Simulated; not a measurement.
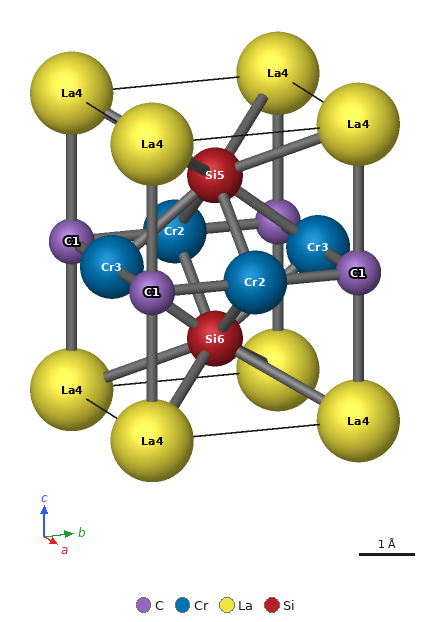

*The structure (ball-and-stick view of the cell of the calculation, seen slightly off an axis; atoms are numbered from 1 in the order of the input). An atom can appear more than once, as a periodic image.*

## Run report: LaCr$_{2}$Si$_{2}$C, single-point calculation

System: LaCr$_{2}$Si$_{2}$C (P4/mmm, 6 atoms in the cell).
Method: DFT PBEsol, scalar-relativistic, plane waves, PAW, spin-polarised.

The structure derives from a Materials Project entry. Figures and captions count atoms from 1; the log counts them from 0 in places.

Output:
```
La: projections on atomic orbitals take those of the free atom [Kr 4d10] 4f0 5s2 5p6 5d1 6s2, of charge +0.00 (hamiltonian.pseudopotentials.projection_atoms); the dataset's partial waves leave at most 1.9e-5 of an orbital's norm unspanned inside its sphere
Engine: dft, x86_64-unknown-linux-gnu
Pseudopotentials: kind: paw
Pseudopotential: C, paw, valence charge 4, recommended cutoff 420 eV (normal), C.paw
Pseudopotential: Cr, paw, valence charge 14, recommended cutoff 420 eV (normal), Cr.paw
Pseudopotential: La, paw, valence charge 11, recommended cutoff 420 eV (normal), La.paw
Pseudopotential: Si, paw, valence charge 4, recommended cutoff 420 eV (normal), Si.paw
Functional definition: PBEsol
  exchange = pbesol_x
  correlation = pbesol_c
Crystal: 6 atoms, lattice volume = 90.767 Å³
Basis set: ecut = 420 eV, 1787 PW (Γ), exchange–correlation on 54×54×80 points (8 copies of the dense FFT grid, shifted against one another)
Bands: 34, of which v1, the nominal top of the filled ones, is band 26 counted from 1 (25 counted from 0)
Symmetry: 16 space group operations
Space group: P4/mmm (ITA 123), of the structure as read, at distance tolerance 4.5e-5 Å
Magnetic group: BNS 123.339 (UNI 999), of the structure as read, at distance tolerance 4.5e-5 Å
k-points: 18 of 64
Non-local potential: C, projectors of the file, l = 0: 2, l = 1: 2, l = 2: 1
Non-local potential: Cr, projectors of the file, l = 0: 3, l = 1: 2, l = 2: 3, l = 3: 1
Non-local potential: La, projectors of the file, l = 0: 3, l = 1: 2, l = 2: 2, l = 3: 3
Non-local potential: Si, projectors of the file, l = 0: 2, l = 1: 2, l = 2: 2
PAW form: soft (Blöchl's): semilocal exchange-correlation on the pseudo side does not see the compensation charge
PAW frozen core: C, regenerated for the run's functional, and the local potential with it (the file was generated under x = pbe(κ = 0.804, μ = 0.2195149727645171), c = pbe(β = 0.06672455060314922))
PAW frozen core: Cr, regenerated for the run's functional, and the local potential with it (the file was generated under x = pbe(κ = 0.804, μ = 0.2195149727645171), c = pbe(β = 0.06672455060314922))
PAW frozen core: La, regenerated for the run's functional, and the local potential with it (the file was generated under x = pbe(κ = 0.804, μ = 0.2195149727645171), c = pbe(β = 0.06672455060314922))
PAW frozen core: Si, regenerated for the run's functional, and the local potential with it (the file was generated under x = pbe(κ = 0.804, μ = 0.2195149727645171), c = pbe(β = 0.06672455060314922))
PAW one-centre angular grid: C, 110 points (default); XC on 64 Gauss nodes
PAW one-centre angular grid: Cr, 590 points (default); XC on 64 Gauss nodes
PAW one-centre angular grid: La, 590 points (default); XC on 64 Gauss nodes
PAW one-centre angular grid: Si, 110 points (default); XC on 64 Gauss nodes
Initial density: superposition of atomic densities (chi_scale 0.1, normalization cell, long waves kept (reshape's long-wave potential 0.04 eV rms))
Starting moments: Σ|m| = 4 μB on 2 of 6 sites
Initial wavefunctions: pseudopotential atomic-orbital guess
Functional: x = pbesol(κ = 0.804, μ = 0.12345679012345678), c = pbesol(β = 0.046)
SCF iter   1: F=—  HF=-14369.239892 eV  |F-HF|=—  |Δ(HF+E_count)|=         —  Δρ=2.66e-1 (↑2.66e-1 ↓1.17e-1)  dr2=2.33e2  dr2_m=6.41e0  M=0.763 μB ∫|m|=0.975 μB  β_m=0.30  ethr=3.10e-3  ⟨swp⟩=5.7  Hψ=4649  notcnv=0
preconditioner: auto → Kerker (q_TF=auto, 2.478 Å⁻¹)  [metal: Δε(μ)=0.004 eV  Ē_g=7.831 eV  σ=0.100 eV  W_gap=0.02  n_scr=28 (ndim 8)  ℏωp=22.4 eV  f_vac=0.000  D(μ)=10.73/eV (n_scr^D=144)]
spin=Collinear: Kerker preconditioning applied to the charge; magnetization (m = ρ↑ − ρ↓) channel mixes plain (no charge-response kernel on spin).
SCF iter   2: F=—  HF=-14354.018591 eV  |F-HF|=—  |Δ(HF+E_count)|=    1.52e1  Δρ=6.85e-2 (↑5.29e-2 ↓6.85e-2)  dr2=1.19e1  dr2_m=1.78e-1  M=2.219 μB ∫|m|=2.837 μB  β_m=0.30  ethr=3.10e-3  ⟨swp⟩=7.9  Hψ=6114  notcnv=0  defer=14
SCF iter   3: F=—  HF=-14352.604500 eV  |F-HF|=—  |Δ(HF+E_count)|=    1.41e0  Δρ=3.27e-2 (↑3.27e-2 ↓2.42e-2)  dr2=2.09e0  dr2_m=2.29e-1  M=2.163 μB ∫|m|=2.625 μB  β_m=0.30  ethr=3.10e-3  ⟨swp⟩=4.1  Hψ=2954  notcnv=0  defer=71
SCF iter   4: F=—  HF=-14352.308592 eV  |F-HF|=—  |Δ(HF+E_count)|=   2.96e-1  Δρ=2.01e-2 (↑1.95e-2 ↓2.01e-2)  dr2=7.95e-1  dr2_m=9.93e-2  M=2.159 μB ∫|m|=2.676 μB  β_m=1.00  ethr=3.10e-3  ⟨swp⟩=2.6  Hψ=1679  notcnv=0  defer=75
SCF iter   5: F=—  HF=-14352.043072 eV  |F-HF|=—  |Δ(HF+E_count)|=   2.66e-1  Δρ=6.16e-3 (↑6.16e-3 ↓5.25e-3)  dr2=1.29e-1  dr2_m=1.43e-3  M=2.115 μB ∫|m|=2.744 μB  β_m=1.00  ethr=1.56e-3  ⟨swp⟩=4.9  Hψ=2969  notcnv=0  defer=92
SCF iter   6: F=—  HF=-14352.038927 eV  |F-HF|=—  |Δ(HF+E_count)|=   4.14e-3  Δρ=3.04e-3 (↑2.94e-3 ↓3.04e-3)  dr2=3.63e-2  dr2_m=1.81e-4  M=2.105 μB ∫|m|=2.741 μB  β_m=0.30  ethr=2.54e-4  ⟨swp⟩=2.2  Hψ=1507  notcnv=0  defer=92
SCF iter   7: F=—  HF=-14352.035271 eV  |F-HF|=—  |Δ(HF+E_count)|=   3.66e-3  Δρ=1.04e-3 (↑1.04e-3 ↓9.34e-4)  dr2=1.45e-3  dr2_m=4.73e-4  M=2.102 μB ∫|m|=2.720 μB  β_m=0.30  ethr=7.11e-5  ⟨swp⟩=3.1  Hψ=1847  notcnv=0  defer=92
SCF iter   8: F=—  HF=-14352.035806 eV  |F-HF|=—  |Δ(HF+E_count)|=   5.36e-4  Δρ=1.22e-3 (↑1.22e-3 ↓6.97e-4)  dr2=6.74e-4  dr2_m=6.92e-4  M=2.092 μB ∫|m|=2.704 μB  β_m=0.30  ethr=2.84e-6  ⟨swp⟩=2.0  Hψ=1870  notcnv=0  defer=92
SCF iter   9: F=—  HF=-14352.036493 eV  |F-HF|=—  |Δ(HF+E_count)|=   6.87e-4  Δρ=1.30e-3 (↑1.30e-3 ↓7.06e-4)  dr2=5.66e-4  dr2_m=8.10e-4  M=2.082 μB ∫|m|=2.690 μB  β_m=0.30  ethr=1.32e-6  ⟨swp⟩=2.3  Hψ=1635  notcnv=0  defer=92
SCF iter  10: F=—  HF=-14352.037018 eV  |F-HF|=—  |Δ(HF+E_count)|=   5.25e-4  Δρ=9.63e-4 (↑9.63e-4 ↓9.28e-4)  dr2=5.06e-6  dr2_m=7.42e-4  M=2.074 μB ∫|m|=2.679 μB  β_m=0.30  ethr=1.11e-6  ⟨swp⟩=2.1  Hψ=1609  notcnv=0  defer=92
SCF iter  11: F=—  HF=-14352.037386 eV  |F-HF|=—  |Δ(HF+E_count)|=   3.68e-4  Δρ=9.39e-4 (↑9.39e-4 ↓9.10e-4)  dr2=2.11e-6  dr2_m=7.10e-4  M=2.067 μB ∫|m|=2.668 μB  β_m=0.30  ethr=9.92e-9  ⟨swp⟩=3.1  Hψ=2398  notcnv=0  defer=95
SCF iter  12: F=—  HF=-14352.037650 eV  |F-HF|=—  |Δ(HF+E_count)|=   2.64e-4  Δρ=9.01e-4 (↑9.01e-4 ↓8.55e-4)  dr2=4.18e-6  dr2_m=6.39e-4  M=2.060 μB ∫|m|=2.658 μB  β_m=0.30  ethr=4.13e-9  ⟨swp⟩=3.1  Hψ=2387  notcnv=0  defer=95
SCF iter  13: F=—  HF=-14352.037839 eV  |F-HF|=—  |Δ(HF+E_count)|=   1.89e-4  Δρ=8.23e-4 (↑8.23e-4 ↓8.04e-4)  dr2=4.01e-6  dr2_m=5.48e-4  M=2.054 μB ∫|m|=2.649 μB  β_m=0.30  ethr=4.13e-9  ⟨swp⟩=3.1  Hψ=2317  notcnv=0  defer=95
SCF iter  14: F=—  HF=-14352.037977 eV  |F-HF|=—  |Δ(HF+E_count)|=   1.37e-4  Δρ=7.76e-4 (↑7.76e-4 ↓7.25e-4)  dr2=3.61e-6  dr2_m=4.68e-4  M=2.049 μB ∫|m|=2.641 μB  β_m=0.30  ethr=4.13e-9  ⟨swp⟩=3.1  Hψ=2313  notcnv=0  defer=95
SCF iter  15: F=—  HF=-14352.038077 eV  |F-HF|=—  |Δ(HF+E_count)|=   1.01e-4  Δρ=7.29e-4 (↑7.29e-4 ↓6.53e-4)  dr2=7.50e-6  dr2_m=3.95e-4  M=2.044 μB ∫|m|=2.633 μB  β_m=0.30  ethr=4.13e-9  ⟨swp⟩=3.1  Hψ=2293  notcnv=0  defer=96
SCF iter  16: F=—  HF=-14352.038153 eV  |F-HF|=—  |Δ(HF+E_count)|=   7.58e-5  Δρ=6.84e-4 (↑6.84e-4 ↓5.84e-4)  dr2=1.29e-5  dr2_m=3.31e-4  M=2.039 μB ∫|m|=2.626 μB  β_m=0.30  ethr=4.13e-9  ⟨swp⟩=2.9  Hψ=2106  notcnv=0  defer=96
SCF iter  17: F=—  HF=-14352.038212 eV  |F-HF|=—  |Δ(HF+E_count)|=   5.92e-5  Δρ=6.54e-4 (↑6.54e-4 ↓5.16e-4)  dr2=2.45e-5  dr2_m=2.80e-4  M=2.035 μB ∫|m|=2.620 μB  β_m=0.30  ethr=4.13e-9  ⟨swp⟩=2.8  Hψ=2059  notcnv=0  defer=96
Mixer restart at iter 17: flushing history
spin-set hold released at iteration 17 (site moments' squared step at or under half its running peak, from the soft ceiling on): the magnetisation degrees of freedom join the quasi-Newton model from the next iteration; the mixer history was flushed
SCF iter  18: F=—  HF=-14352.038253 eV  |F-HF|=—  |Δ(HF+E_count)|=   4.05e-5  Δρ=5.20e-4 (↑4.96e-4 ↓5.20e-4)  dr2=8.78e-6  dr2_m=2.11e-4  M=2.032 μB ∫|m|=2.615 μB  β_m=0.65  ethr=4.13e-9  ⟨swp⟩=2.6  Hψ=2223  notcnv=0  defer=96
SCF iter  19: F=—  HF=-14352.038418 eV  |F-HF|=—  |Δ(HF+E_count)|=   1.65e-4  Δρ=7.84e-4 (↑7.84e-4 ↓9.30e-5)  dr2=6.52e-4  dr2_m=1.36e-4  M=2.017 μB ∫|m|=2.594 μB  β_m=0.21  ethr=4.13e-9  ⟨swp⟩=3.4  Hψ=2433  notcnv=0  defer=96  recentre
SCF iter  20: F=—  HF=-14352.038333 eV  |F-HF|=—  |Δ(HF+E_count)|=   8.44e-5  Δρ=3.82e-4 (↑3.50e-4 ↓3.82e-4)  dr2=6.46e-6  dr2_m=1.10e-4  M=2.022 μB ∫|m|=2.601 μB  β_m=0.44  ethr=4.13e-9  ⟨swp⟩=3.4  Hψ=2518  notcnv=0  defer=96
SCF iter  21: F=—  HF=-14352.038415 eV  |F-HF|=—  |Δ(HF+E_count)|=   8.18e-5  Δρ=9.87e-5 (↑9.77e-5 ↓9.87e-5)  dr2=7.36e-7  dr2_m=7.91e-6  M=2.003 μB ∫|m|=2.572 μB  β_m=0.66  ethr=4.13e-9  ⟨swp⟩=3.4  Hψ=2543  notcnv=0  defer=96
SCF iter  22: F=—  HF=-14352.038610 eV  |F-HF|=—  |Δ(HF+E_count)|=   1.95e-4  Δρ=1.12e-5 (↑1.06e-5 ↓1.12e-5)  dr2=5.32e-8  dr2_m=8.84e-8  M=1.994 μB ∫|m|=2.560 μB  β_m=0.83  ethr=1.96e-10  ⟨swp⟩=11.1  Hψ=8130  notcnv=0
iter 23 did not close the SCF: its close was put off for a magnetic moment that had not settled (scf_convergence_deferred on its scf_iter line)
SCF iter  23: F=-14352.038610 eV  HF=-14352.038610 eV  |F-HF|=4.54e-9  |Δ(HF+E_count)|=   1.72e-7  Δρ=3.60e-6 (↑3.60e-6 ↓2.88e-6)  dr2=6.12e-9  dr2_m=7.53e-9  M=1.993 μB ∫|m|=2.559 μB  β_m=0.91  ethr=1.04e-10  ⟨swp⟩=2.2  Hψ=4249  notcnv=0
SCF iter  24: F=-14352.038610 eV  HF=-14352.038610 eV  |F-HF|=5.71e-10  |Δ(HF+E_count)|=   1.13e-8  Δρ=6.52e-7 (↑6.52e-7 ↓5.79e-7)  dr2=8.37e-10  dr2_m=1.62e-10  M=1.993 μB ∫|m|=2.559 μB  ethr=1.20e-11  ⟨swp⟩=1.3  Hψ=3513  notcnv=0
SCF 1 converged in 24 iterations: F = -14352.038610 eV  dr2 = 8.37e-10
  greatest PAW one-centre occupation: 1.000 electrons in one spin orbital (limit 2), on the Cr atom at site 2 (counted from 0), in its partial waves of l = 0
```

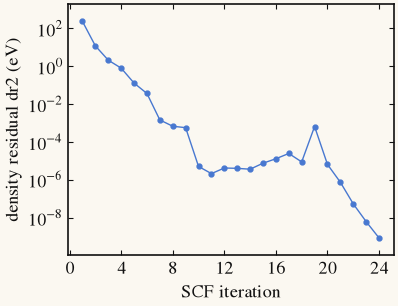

*Convergence of the self-consistent field: density residual dr2 against the SCF iteration.*

The residual falls unevenly and jumps up by a factor of two or more 2 times on the way down.

```
SCF converged after 24 iterations
Magnetization: 1.9932 μB (26.4966 up, 24.5034 down)
Absolute magnetization: 2.5600 μB (∫|ρ↑−ρ↓|, with the PAW one-centre terms)
Spin contamination: 0.0979 ħ² per cell (⟨S²⟩ above its minimum at these occupations)
Per-site moments (μB) at R_I (Å): [(-0.1184741835813062, 0.832029820875), (0.9130602090859719, 0.832029820875), (0.9130602090859719, 0.832029820875), (-0.009105316857330863, 1.150357836375), (-0.03690257926586374, 1.033927865054127), (-0.0369025792658637, 1.033927865054127)]
Free energy (F): -14352.038610 eV
Harris-Foulkes:  -14352.038610 eV  (|F-HF|=5.71e-10)
Internal energy: -14352.016823 eV  (E = F + TS)
E sigma→0 (E₀):  -14352.027716 eV
Entropy (-TS):   -0.021787 eV (-3.631 meV/atom)
Fermi energy:    13.313579 eV
--- Per-component energies (eV) ---
  E_band       = -384.881957
  E_kinetic    = 1046.734809
  E_local      = -4480.512142  (includes V_loc(G=0)·N_el)
  E_nonlocal   = 335.660222
  E_hartree    = 1962.473417
  E_xc         = -574.741479
  E_vxc        = -658.157746  (∫ρ·V_xc dr)
  E_paw        = -8755.748675  (= ΣΔE_a)
  E_vpaw       = -553.552955  (= ΣTr[D̂ρ^β])
  E_aug_tail   = 0.000691  (compensation charges beyond the density's cutoff)
  E_ewald      = -3886.457396
  E_core_change = 0.573730  (= ΣΔE_core)
  E_smearing   = -0.021787  (= −TS)
  E_closure    = -0.000000  (closes the sum)
  Σ components = -14352.038610   (vs F -14352.038610, Δ=0.00e0)
--- Forces (eV/Å), atoms counted from 1 ---
  atom   1  C     -0.00000000     0.00000000     0.00000000
  atom   2  Cr     0.00000000     0.00000000     0.00000000
  atom   3  Cr    -0.00000000    -0.00000000     0.00000000
  atom   4  La     0.00000000     0.00000000     0.00000000
  atom   5  Si     0.00000000     0.00000000    -0.70436391
  atom   6  Si     0.00000000     0.00000000     0.70436391
  max |Σ_I F_I| component: 3.81e-29 eV/Å
--- Stress (GPa, compression-positive) ---
       -8.630784       0.000000       0.000000
        0.000000      -8.630784       0.000000
        0.000000       0.000000      -9.370369
  P = ⅓ Tr σ = -8.8773 GPa (-88.773 kbar)
--- Band table (eV; the first three rows and the last of 36) ---
  k-point 0 ↑: bands = ["-58.5639", "-58.5304", "-30.1225", "-30.1225", "-30.0756", "-30.0397", "-29.9052", "-29.9052", "-18.6112", "-2.6018", "-2.3279", "-2.3279", "1.3743", "3.8529", "7.5696", "7.8566", "10.2834", "10.2834", "10.6630", "10.6630", "10.8692", "11.3546", "12.0922", "12.6670", "12.8237", "12.8237", "13.4254", "13.7542", "13.7542", "14.5105", "14.5164", "15.4751", "16.0622", "16.0957"]
  k-point 1 ↑: bands = ["-58.5639", "-58.5304", "-30.1225", "-30.1225", "-30.0756", "-30.0397", "-29.9052", "-29.9052", "-18.6102", "-2.7209", "-2.3286", "-2.3286", "1.7706", "4.0001", "6.0217", "9.4141", "10.2964", "10.2964", "10.5899", "10.5899", "10.8793", "11.1558", "11.6512", "12.7944", "12.7944", "13.3384", "13.4014", "13.7176", "14.1291", "14.1291", "14.5103", "15.6753", "15.6753", "15.7887"]
  k-point 2 ↑: bands = ["-58.5639", "-58.5304", "-30.1225", "-30.1225", "-30.0757", "-30.0397", "-29.9052", "-29.9052", "-18.6091", "-2.8286", "-2.3292", "-2.3292", "2.2391", "4.1891", "5.1710", "9.8078", "10.3298", "10.3298", "10.4973", "10.4973", "10.8894", "10.9568", "12.4590", "12.5195", "12.7910", "12.7910", "13.4507", "14.2289", "14.5103", "14.8678", "14.8678", "14.9506", "14.9506", "15.0523"]
  k-point 17 ↓: bands = ["-57.4406", "-57.4406", "-29.2649", "-29.0435", "-28.9948", "-28.7992", "-28.7801", "-28.7801", "-18.5484", "-2.7730", "-2.7730", "-2.5646", "3.9230", "4.4580", "6.1378", "7.3998", "7.3998", "8.8229", "10.5147", "10.5147", "10.8336", "11.7941", "11.7941", "12.8172", "12.8172", "14.1116", "14.5209", "14.6355", "15.3950", "15.3950", "15.8476", "15.8476", "16.0736", "16.1053"]
--- Löwdin populations: 6 sites ---
  site symbol       q [e]    m [muB]
     0      C      4.5611    -0.1886
     1     Cr     13.6178     1.1687
     2     Cr     13.6178     1.1687
     3     La     10.9039    -0.0044
     4     Si      4.0285    -0.0809
     5     Si      4.0285    -0.0809
  spilling = 0.004752 (of n_electrons = 51.000000)
```

File populations.tsv:
```
# site	symbol	l	j	q_up	q_dn
# orbitals = lowdin
# n_electrons = 51.000000
# spilling = 0.004752
# projection_atom_La: [Kr 4d10] 4f0 5s2 5p6 5d1 6s2
0	C	0_2S	-	0.674906	0.689417
0	C	1_2P	-	1.511333	1.685443
1	Cr	0_3S	-	0.991761	0.992042
1	Cr	0_4S	-	0.218671	0.211208
1	Cr	1_3P	-	2.993123	2.993472
1	Cr	2_3D	-	3.189732	2.027835
2	Cr	0_3S	-	0.991761	0.992042
2	Cr	0_4S	-	0.218671	0.211208
2	Cr	1_3P	-	2.993123	2.993472
2	Cr	2_3D	-	3.189732	2.027835
3	La	0_5S	-	0.958518	0.958765
3	La	0_6S	-	0.200380	0.202218
3	La	1_5P	-	2.971731	2.974374
3	La	2_5D	-	1.194330	1.188558
3	La	3_4F	-	0.124810	0.130265
4	Si	0_3S	-	0.610599	0.623880
4	Si	1_3P	-	1.363167	1.430806
5	Si	0_3S	-	0.610599	0.623880
5	Si	1_3P	-	1.363167	1.430806
```

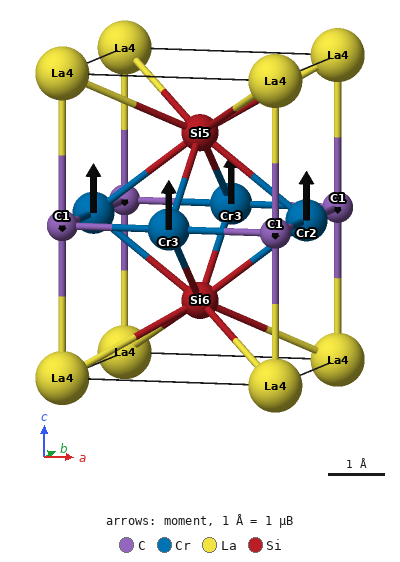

*Magnetic moments of the sites as black arrows (ball-and-stick view of the cell of the calculation, seen slightly off an axis; atoms are numbered from 1 in the order of the input); small moments hardly show. The run is collinear, so the axis drawn is arbitrary.*

Site moments: Cr2, Cr3 (0.91 μB); C1 (−0.12 μB). They are counted near the atoms and needn't add up to the moment of the cell.

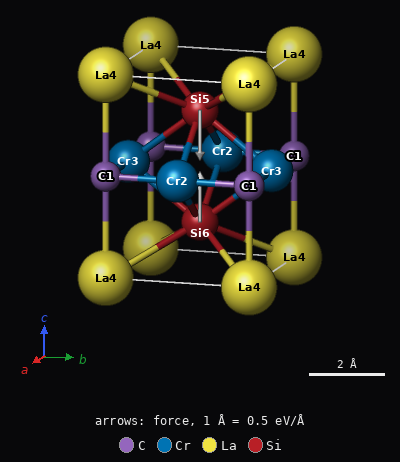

*Forces on the atoms as white arrows (ball-and-stick view of the cell of the calculation, seen slightly off an axis; atoms are numbered from 1 in the order of the input).*

The largest act on Si5, Si6 (0.70 eV/Å). The geometry is not a stationary point of this energy.

This output came from the following input.

The input:
```yaml
crystal:
  lattice:
    - [4.03408398, 0.0, 0.0]
    - [0.0, 4.03408398, 0.0]
    - [0.0, 0.0, 5.57749254]
  atoms:
    - { symbol: C, position: [0.0, 0.0, 0.5] }
    - { symbol: Cr, position: [0.0, 0.5, 0.5], spin: 2.0 }
    - { symbol: Cr, position: [0.5, 0.0, 0.5], spin: 2.0 }
    - { symbol: La, position: [0.0, 0.0, 0.0] }
    - { symbol: Si, position: [0.5, 0.5, 0.77530299] }
    - { symbol: Si, position: [0.5, 0.5, 0.22469701] }
basis:
  ecutwfc: 420
kpoints:
  mp_grid: { grid: [4, 4, 4] }
hamiltonian:
  xc: pbesol
scf:
  occupations: { method: gaussian, width: 0.1 }
  lower_state_search: "off"
output:
  forces: true
  stress: true
  eigenvalues: true
  populations: true
magnetization:
  spin_polarized: true
```

Launched with:
```bash
dft run input.yaml --threads 8 --pin off --max-ram 14336MiB --backend cpu --events-out ev --progress --plain --runs-dir out
```

Results in brief:

- outcome: converged
- space group (tolerance 0.01 Å): P4/mmm (123)
- electrons treated: 51
- free energy: −14352.0386 eV
- Fermi energy: 13.314 eV
- gap on the k-point mesh: none (metallic)
- net moment of the cell: 1.99 μB
- integrated absolute moment: 2.56 μB
- pressure: −8.88 GPa
- largest force (length of the vector): 0.704 eV/Å
- hardware: 8 threads of AMD EPYC (Zen 5), 32 GiB of memory available, shared host
- wall time: 1.2 s (CPU time 7.4 s)
- peak memory: 0.64 GiB

The electronic state found may not be the lowest one. The cell is under a tension of 8.9 GPa at this level, so it is not at its equilibrium volume.
